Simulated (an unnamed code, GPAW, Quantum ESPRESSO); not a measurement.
# The (001) face of ZrSnTe (12-atom slab): surface electronic structure, part 5 of 9

Aim: the bands that angle-resolved photoemission would see on the (001) face of ZrSnTe (12-atom slab), and the vacuum level.

What experiments report for this system:
- Band energy, binding energy of the turning point of the alpha2 band along Gamma-X, below Fermi level: 80 meV (ARPES; flux-grown single crystal cleaved in situ, Zr and Te terminated (001) surface; surface-derived band, mainly from the top unit cell; compare with a slab calculation, not bulk). “Emergence of topological bands on the surface of ZrSnTe crystal”, 2016, arxiv:1601.07294.

unnamed code, Quantum ESPRESSO 7.5 and GPAW 26.7.0; DFT, LDA, plane-wave PAW, default files, scalar-relativistic (the session's first sound run).

So far, work function, upper face (eV): step 3 (relaxing the atoms, LDA) 4.79; step 4 (bands by layer, LDA) 4.80; step 5 (with spin–orbit coupling, LDA spin-orbit) 4.78; step 8 (Quantum ESPRESSO: planar potential) 4.82.

## 9. Projected DOS and spectra

Level of this step: DFT, LDA, plane waves, ultrasoft GBRV pseudopotentials, scalar-relativistic (Quantum ESPRESSO).

projwfc.x splits the states by atom and shell, which the spectra need, since each shell has its own cross section.

projwfc.in reads:

```
&projwfc
  prefix = 'pes'
  outdir = './tmp'
  filpdos = 'pes'
  ngauss = 0
  degauss = 0.01102
  DeltaE = 0.05
  Emin = -25.58
  Emax = 16.42
/
```

Command:

```sh
$ OMP_NUM_THREADS=1 mpirun -n 4 projwfc.x -in projwfc.in > projwfc.out
```

What it wrote:

```text
[banner, memory and clock lines left out]
Program PROJWFC v.7.5 starts

          URL

     ./tmp/pes.save/

     IMPORTANT: XC functional enforced from input :
     Exchange-correlation= PZ
                           (   1   1   0   0   0   0   0)
     Any further DFT definition will be discarded
     Please, verify this is what you really want

     negative rho (up, down):  2.488E-01 0.000E+00

     Gaussian broadening (read from input): ngauss,degauss=   0    0.011020

     Calling projwave ....
     one sub-group per band group will be used

     linear algebra parallelized on   4 procs

  Problem Sizes
  natomwfc =          104
  nx       =           52
  nbnd     =           81
  nkstot   =           21
  npwx     =         3832
  nkb      =          196

     Atomic states used for projection
     (read from pseudopotential files):

     state #   1: atom   1 (Te ), wfc  1 (l=0 m= 1)
     state #   2: atom   1 (Te ), wfc  2 (l=1 m= 1)
     state #   3: atom   1 (Te ), wfc  2 (l=1 m= 2)
     state #   4: atom   1 (Te ), wfc  2 (l=1 m= 3)
     state #   5: atom   2 (Zr ), wfc  1 (l=0 m= 1)
     state #   6: atom   2 (Zr ), wfc  2 (l=1 m= 1)
     state #   7: atom   2 (Zr ), wfc  2 (l=1 m= 2)
     state #   8: atom   2 (Zr ), wfc  2 (l=1 m= 3)
     state #   9: atom   2 (Zr ), wfc  3 (l=2 m= 1)
     state #  10: atom   2 (Zr ), wfc  3 (l=2 m= 2)
     state #  11: atom   2 (Zr ), wfc  3 (l=2 m= 3)
     state #  12: atom   2 (Zr ), wfc  3 (l=2 m= 4)
     state #  13: atom   2 (Zr ), wfc  3 (l=2 m= 5)
     state #  14: atom   2 (Zr ), wfc  4 (l=0 m= 1)
     state #  15: atom   2 (Zr ), wfc  5 (l=1 m= 1)
     state #  16: atom   2 (Zr ), wfc  5 (l=1 m= 2)
     state #  17: atom   2 (Zr ), wfc  5 (l=1 m= 3)
     state #  18: atom   3 (Sn ), wfc  1 (l=2 m= 1)
     state #  19: atom   3 (Sn ), wfc  1 (l=2 m= 2)
     state #  20: atom   3 (Sn ), wfc  1 (l=2 m= 3)
     state #  21: atom   3 (Sn ), wfc  1 (l=2 m= 4)
     state #  22: atom   3 (Sn ), wfc  1 (l=2 m= 5)
     state #  23: atom   3 (Sn ), wfc  2 (l=0 m= 1)
     state #  24: atom   3 (Sn ), wfc  3 (l=1 m= 1)
     state #  25: atom   3 (Sn ), wfc  3 (l=1 m= 2)
     state #  26: atom   3 (Sn ), wfc  3 (l=1 m= 3)
     state #  27: atom   4 (Sn ), wfc  1 (l=2 m= 1)
     state #  28: atom   4 (Sn ), wfc  1 (l=2 m= 2)
     state #  29: atom   4 (Sn ), wfc  1 (l=2 m= 3)
     state #  30: atom   4 (Sn ), wfc  1 (l=2 m= 4)
     state #  31: atom   4 (Sn ), wfc  1 (l=2 m= 5)
     state #  32: atom   4 (Sn ), wfc  2 (l=0 m= 1)
     state #  33: atom   4 (Sn ), wfc  3 (l=1 m= 1)
[...]
state #  36: atom   5 (Zr ), wfc  1 (l=0 m= 1)
     state #  37: atom   5 (Zr ), wfc  2 (l=1 m= 1)
     state #  38: atom   5 (Zr ), wfc  2 (l=1 m= 2)
[...]
state #  49: atom   6 (Te ), wfc  1 (l=0 m= 1)
     state #  50: atom   6 (Te ), wfc  2 (l=1 m= 1)
     state #  51: atom   6 (Te ), wfc  2 (l=1 m= 2)
     state #  52: atom   6 (Te ), wfc  2 (l=1 m= 3)
     state #  53: atom   7 (Te ), wfc  1 (l=0 m= 1)
     state #  54: atom   7 (Te ), wfc  2 (l=1 m= 1)
     state #  55: atom   7 (Te ), wfc  2 (l=1 m= 2)
     state #  56: atom   7 (Te ), wfc  2 (l=1 m= 3)
[...]
state #  80: atom  10 (Sn ), wfc  1 (l=2 m= 2)
     state #  81: atom  10 (Sn ), wfc  1 (l=2 m= 3)
     state #  82: atom  10 (Sn ), wfc  1 (l=2 m= 4)
     state #  83: atom  10 (Sn ), wfc  1 (l=2 m= 5)
     state #  84: atom  10 (Sn ), wfc  2 (l=0 m= 1)
     state #  85: atom  10 (Sn ), wfc  3 (l=1 m= 1)
     state #  86: atom  10 (Sn ), wfc  3 (l=1 m= 2)
     state #  87: atom  10 (Sn ), wfc  3 (l=1 m= 3)
[...]
state #  93: atom  11 (Zr ), wfc  3 (l=2 m= 2)
     state #  94: atom  11 (Zr ), wfc  3 (l=2 m= 3)
     state #  95: atom  11 (Zr ), wfc  3 (l=2 m= 4)
     state #  96: atom  11 (Zr ), wfc  3 (l=2 m= 5)
     state #  97: atom  11 (Zr ), wfc  4 (l=0 m= 1)
     state #  98: atom  11 (Zr ), wfc  5 (l=1 m= 1)
     state #  99: atom  11 (Zr ), wfc  5 (l=1 m= 2)
     state # 100: atom  11 (Zr ), wfc  5 (l=1 m= 3)
     state # 101: atom  12 (Te ), wfc  1 (l=0 m= 1)
     state # 102: atom  12 (Te ), wfc  2 (l=1 m= 1)
     state # 103: atom  12 (Te ), wfc  2 (l=1 m= 2)
     state # 104: atom  12 (Te ), wfc  2 (l=1 m= 3)

 k =   0.0000000000  0.0000000000  0.0000000000
==== e(   1) =   -45.22041 eV ====
     psi = 0.491*[#   5]+0.491*[#  88]+0.002*[#  24]+0.002*[#  33]+0.002*[#  76]
          +0.002*[#  85]+0.001*[#   2]+0.001*[# 102]
    |psi|^2 = 1.000
==== e(   2) =   -45.22041 eV ====
     psi = 0.491*[#   5]+0.491*[#  88]+0.002*[#  24]+0.002*[#  33]+0.002*[#  76]
          +0.002*[#  85]+0.001*[#   2]+0.001*[#  46]+0.001*[#  67]+0.001*[# 102]

    |psi|^2 = 1.000
==== e(   3) =   -45.16440 eV ====
     psi = 0.490*[#  36]+0.490*[#  57]+0.003*[#  24]+0.003*[#  33]+0.003*[#  76]
          +0.003*[#  85]+0.002*[#  46]+0.002*[#  67]
    |psi|^2 = 1.000
==== e(   4) =   -45.16418 eV ====
     psi = 0.489*[#  36]+0.489*[#  57]+0.004*[#  50]+0.004*[#  54]+0.002*[#  24]
          +0.002*[#  33]+0.002*[#  76]+0.002*[#  85]+0.001*[#  46]+0.001*[#  67]

    |psi|^2 = 1.000
==== e(   5) =   -23.28572 eV ====
     psi = 0.493*[#   6]+0.493*[#  89]+0.001*[#  24]+0.001*[#  33]+0.001*[#  76]
          +0.001*[#  85]+0.001*[#  46]+0.001*[#  67]
    |psi|^2 = 1.000
==== e(   6) =   -23.28572 eV ====
     psi = 0.493*[#   6]+0.493*[#  89]+0.002*[#  46]+0.002*[#  67]+0.001*[#  24]
          +0.001*[#  33]+0.001*[#  76]+0.001*[#  85]
    |psi|^2 = 1.000
==== e(   7) =   -23.26533 eV ====
     psi = 0.245*[#   7]+0.245*[#   8]+0.245*[#  90]+0.245*[#  91]+0.002*[#  16]
          +0.002*[#  17]+0.002*[#  99]+0.002*[# 100]+0.001*[#   3]+0.001*[#   4]
          +0.001*[# 103]+0.001*[# 104]
    |psi|^2 = 1.000
==== e(   8) =   -23.26533 eV ====
     psi = 0.245*[#   7]+0.245*[#   8]+0.245*[#  90]+0.245*[#  91]+0.002*[#  16]
          +0.002*[#  17]+0.002*[#  99]+0.002*[# 100]+0.001*[#   3]+0.001*[#   4]
          +0.001*[# 103]+0.001*[# 104]
    |psi|^2 = 1.000
==== e(   9) =   -23.26533 eV ====
     psi = 0.245*[#   7]+0.245*[#   8]+0.245*[#  90]+0.245*[#  91]+0.002*[#  16]
          +0.002*[#  17]+0.002*[#  99]+0.002*[# 100]+0.001*[#   3]+0.001*[#   4]
          +0.001*[# 103]+0.001*[# 104]
    |psi|^2 = 1.000
==== e(  10) =   -23.26533 eV ====
     psi = 0.245*[#   7]+0.245*[#   8]+0.245*[#  90]+0.245*[#  91]+0.002*[#  16]
          +0.002*[#  17]+0.002*[#  99]+0.002*[# 100]+0.001*[#   3]+0.001*[#   4]
          +0.001*[# 103]+0.001*[# 104]
    |psi|^2 = 1.000
==== e(  11) =   -23.24981 eV ====
     psi = 0.245*[#  38]+0.245*[#  39]+0.245*[#  59]+0.245*[#  60]+0.002*[#  47]
[...]
+0.002*[#  88]+0.001*[#   6]+0.001*[#  89]
[...]
+0.004*[#  66]+0.002*[#   5]+0.002*[#  88]
[...]
+0.114*[#  64]+0.094*[#  12]+0.094*[#  95]
[...]
+0.001*[#  57]
[...]
+0.002*[#  16]+0.002*[#  17]+0.002*[#  99]+0.002*[# 100]
[...]
+0.002*[#  16]+0.002*[#  17]+0.002*[#  99]+0.002*[# 100]
[...]
+0.002*[#  87]
[...]
+0.002*[#  87]
[...]
+0.006*[#   1]+0.006*[# 101]+0.001*[#  37]+0.001*[#  58]
[...]
+0.001*[#  76]+0.001*[#  85]
[...]
psi = 0.490*[#  44]+0.490*[#  65]
[...]
psi = 0.492*[#  44]+0.492*[#  65]+0.001*[#  13]+0.001*[#  96]
[...]
psi = 0.493*[#  13]+0.493*[#  96]
[...]
psi = 0.492*[#  13]+0.492*[#  96]+0.001*[#  44]+0.001*[#  65]
[...]
+0.002*[#  77]+0.002*[#  87]
[...]
+0.002*[#  77]+0.002*[#  87]
[...]
+0.003*[#  75]+0.003*[#  84]+0.002*[#  15]+0.002*[#  98]
[...]
+0.002*[#  75]+0.002*[#  84]
[...]
+0.015*[#  51]+0.015*[#  52]+0.015*[#  55]+0.015*[#  56]
[...]
+0.015*[#  51]+0.015*[#  52]+0.015*[#  55]+0.015*[#  56]
[...]
k =   0.0000000000  0.1000000000  0.0000000000
[...]
+0.001*[#   2]+0.001*[# 102]
[...]
+0.001*[#   2]+0.001*[# 102]
[...]
+0.002*[#  68]+0.002*[#  69]
[...]
+0.001*[#  48]+0.001*[#  67]+0.001*[#  68]+0.001*[#  69]
[...]
+0.001*[# 103]+0.001*[# 104]
[...]
psi = 0.250*[#  22]+0.250*[#  31]+0.250*[#  74]+0.250*[#  83]
[...]
psi = 0.250*[#  22]+0.250*[#  31]+0.250*[#  74]+0.250*[#  83]
[...]
+0.002*[#  99]+0.002*[# 100]+0.001*[#  36]+0.001*[#  57]
[...]
+0.001*[#  77]+0.001*[#  78]+0.001*[#  86]+0.001*[#  87]
[...]
+0.001*[#  62]+0.001*[#  63]+0.001*[#  78]+0.001*[#  86]
[...]
+0.002*[#  23]+0.002*[#  32]+0.002*[#  75]+0.002*[#  84]
[...]
+0.003*[# 103]+0.003*[# 104]+0.001*[#  12]+0.001*[#  95]
[...]
+0.001*[# 104]
[...]
+0.002*[# 100]
[...]
+0.002*[#  86]
[...]
+0.003*[#  86]
[...]
k =   0.0000000000  0.2000000000  0.0000000000
[...]
+0.001*[#  56]
[...]
+0.073*[#  91]
[...]
+0.073*[#  91]
[...]
+0.001*[#  58]
[...]
psi = 0.248*[#  21]+0.248*[#  30]+0.248*[#  73]+0.248*[#  82]
[...]
psi = 0.248*[#  21]+0.248*[#  30]+0.248*[#  73]+0.248*[#  82]
[...]
psi = 0.248*[#  18]+0.248*[#  27]+0.248*[#  70]+0.248*[#  79]
[...]
psi = 0.248*[#  18]+0.248*[#  27]+0.248*[#  70]+0.248*[#  79]
[...]
+0.123*[#  29]+0.123*[#  72]+0.123*[#  80]
[...]
psi = 0.249*[#  18]+0.249*[#  27]+0.249*[#  70]+0.249*[#  79]
[...]
psi = 0.249*[#  18]+0.249*[#  27]+0.249*[#  70]+0.249*[#  79]
[...]
psi = 0.249*[#  22]+0.249*[#  31]+0.249*[#  74]+0.249*[#  83]
[...]
psi = 0.249*[#  22]+0.249*[#  31]+0.249*[#  74]+0.249*[#  83]
[...]
+0.001*[#  85]
[...]
+0.002*[#  63]
[...]
+0.001*[#  43]+0.001*[#  64]+0.001*[#  45]+0.001*[#  66]
[...]
+0.002*[#  68]+0.002*[#  69]
[...]
+0.002*[#  26]+0.002*[#  34]+0.002*[#  77]+0.002*[#  87]
[...]
+0.002*[#  62]+0.002*[#  63]
[...]
+0.001*[#  99]+0.001*[# 100]
[...]
+0.001*[#  99]+0.001*[# 100]+0.001*[#  45]+0.001*[#  66]
[...]
+0.001*[#  32]+0.001*[#  75]+0.001*[#  84]
[...]
+0.001*[#  25]+0.001*[#  35]+0.001*[#  78]+0.001*[#  86]
[...]
psi
[... cut ...]
         +0.001*[#  94]
[...]
+0.001*[#  94]
[...]
+0.002*[#  92]+0.001*[#   2]+0.001*[# 102]
[...]
+0.001*[#  61]+0.001*[#   2]+0.001*[# 102]
[...]
+0.001*[#  83]
[...]
+0.001*[#  83]
[...]
+0.002*[# 102]+0.002*[#  96]
[...]
+0.003*[#  39]+0.003*[#  59]+0.003*[#  60]
[...]
+0.001*[#  58]+0.001*[#   5]
[...]
+0.001*[#  58]+0.001*[#  59]+0.001*[#  60]
[...]
+0.002*[#  98]
[...]
+0.002*[#  13]+0.002*[#  96]+0.001*[#   5]+0.001*[#  88]
[...]
+0.002*[#  90]+0.002*[#  91]
[...]
+0.002*[#  90]+0.002*[#  91]
[...]
+0.001*[#  97]
[...]
+0.001*[#  85]
[...]
+0.003*[#  77]+0.003*[#  87]+0.002*[#  14]+0.002*[#  97]
    |psi|^2 = 0.995
==== e(  61) =     2.54154 eV ====
     psi = 0.111*[#  24]+0.111*[#  33]+0.111*[#  76]+0.111*[#  85]+0.057*[#  10]
[...]
+0.009*[#  99]+0.009*[# 100]+0.007*[#  12]+0.007*[#  95]
    |psi|^2 = 0.994
==== e(  62) =     2.66476 eV ====
     psi = 0.097*[#  24]+0.097*[#  33]+0.097*[#  76]+0.097*[#  85]+0.076*[#  41]
[...]
+0.003*[#  64]+0.003*[#  68]+0.003*[#  69]
    |psi|^2 = 0.996
==== e(  63) =     2.88550 eV ====
     psi = 0.176*[#   2]+0.176*[# 102]+0.044*[#  13]+0.044*[#  24]+0.044*[#  33]
[...]
|psi|^2 = 0.995
==== e(  64) =     2.90098 eV ====
     psi = 0.217*[#   2]+0.217*[# 102]+0.051*[#  13]+0.051*[#  96]+0.031*[#  24]
[...]
+0.003*[#  67]+0.003*[#  40]+0.003*[#  61]
    |psi|^2 = 0.993
==== e(  65) =     5.46794 eV ====
     psi = 0.269*[#   9]+0.269*[#  92]+0.055*[#  40]+0.055*[#  61]+0.040*[#  14]
[...]
+0.001*[#  46]+0.001*[#  67]
    |psi|^2 = 0.973
==== e(  66) =     5.60437 eV ====
     psi = 0.319*[#   9]+0.319*[#  92]+0.041*[#  15]+0.041*[#  98]+0.041*[#  14]
[...]
+0.008*[#  96]+0.006*[#  49]+0.006*[#  53]+0.004*[#  50]+0.004*[#  54]
          +0.004*[#  46]+0.004*[#  67]+0.003*[#  41]+0.003*[#  42]+0.003*[#  62]
          +0.003*[#  63]+0.002*[#  10]+0.002*[#  11]+0.002*[#  93]+0.002*[#  94]
          +0.001*[#  45]+0.001*[#  66]+0.001*[#  25]+0.001*[#  35]+0.001*[#  78]
          +0.001*[#  86]
    |psi|^2 = 0.983
==== e(  67) =     5.98159 eV ====
     psi = 0.333*[#  43]+0.333*[#  64]+0.125*[#  12]+0.125*[#  95]+0.004*[#  25]
          +0.004*[#  35]+0.004*[#  78]+0.004*[#  86]+0.004*[#  10]+0.004*[#  11]
          +0.004*[#  93]+0.004*[#  94]+0.003*[#  23]+0.003*[#  32]+0.003*[#  75]
          +0.003*[#  84]+0.002*[#  26]+0.002*[#  34]+0.002*[#  77]+0.002*[#  87]
          +0.002*[#  51]+0.002*[#  52]+0.002*[#  55]+0.002*[#  56]
    |psi|^2 = 0.986
==== e(  68) =     5.99954 eV ====
     psi = 0.147*[#  40]+0.147*[#  61]+0.097*[#  45]+0.097*[#  66]+0.075*[#   9]
          +0.075*[#  92]+0.028*[#  14]+0.028*[#  97]+0.021*[#  10]+0.021*[#  11]
          +0.021*[#  93]+0.021*[#  94]+0.014*[#  23]+0.014*[#  32]+0.0
```

This step gave:

* share of occupied states in no projected shell: 0.0023 of the occupied states in the window
* DOS at the Fermi level: 3.719 states/eV/cell

Simulated valence spectra by photon energy, shown to 13 eV, since a deeper line would dwarf them at some energies; the 100 % can be that line's tail at the edge; this run's widths, added to any smearing of the DOS itself: Gaussian 0.2 eV, Lorentzian 0.1 eV plus 0.08 an eV of depth. Intensity against binding energy, zero at the Fermi level; values in % of the maximum within 13 eV:

```csv
binding energy (eV),21.2 eV,100 eV,1253.6 eV,1486.7 eV,9251.7 eV
-1,1.66,2.19,3.21,3.17,2.43
0,23.1,15.5,17.9,17.0,11.7
1,85.4,65.0,71.9,70.1,57.3
2,77.4,68.6,73.8,73.2,69.2
3,69.8,69.7,77.3,78.3,85.7
4,40.6,49.5,51.1,52.1,61.9
5,17.1,18.3,31.6,33.1,47.0
6,5.05,7.15,12.9,13.3,19.3
7,4.72,8.51,15.0,15.5,25.9
8,3.91,9.48,15.3,15.8,26.5
9,3.21,12.6,16.6,17.2,29.1
10,2.91,24.6,22.1,22.8,40.4
11,4.01,73.7,44.9,46.5,89.7
12,-,28.7,27.5,28.7,55.9
```

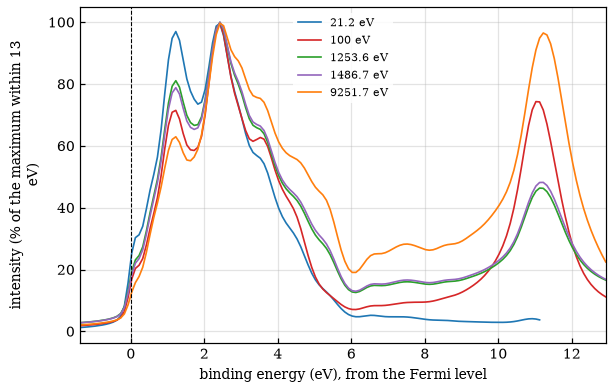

Intensity against binding energy.

Spectra as before, but with a recipe of its own (widths, and in some runs the light), which changes peak heights and what is resolved: Gaussian 0.2 eV, Lorentzian 0.1 eV plus 0.08 times the binding energy, unpolarised light, analyser at 54.7°, emission 75° from the normal, Fermi edge at 300 K; some photon energies differ too.

(Continued in part 6 of 9.)

[Logs are printed without paths, hosts, clocks, repeated set-up lines and the standing remarks that a program may print on its own settings, such as how far it seeks lower states.]

[Hosts, paths, dates, database ids (printed as entryN), source tags and the programs' standing remarks are cut or masked in the printed files.]

[Maps of the electrostatic potential energy from the unnamed code leave out the sawtooth potential of an applied field or a dipole correction, so their vacuum need not be flat; work functions include it.]
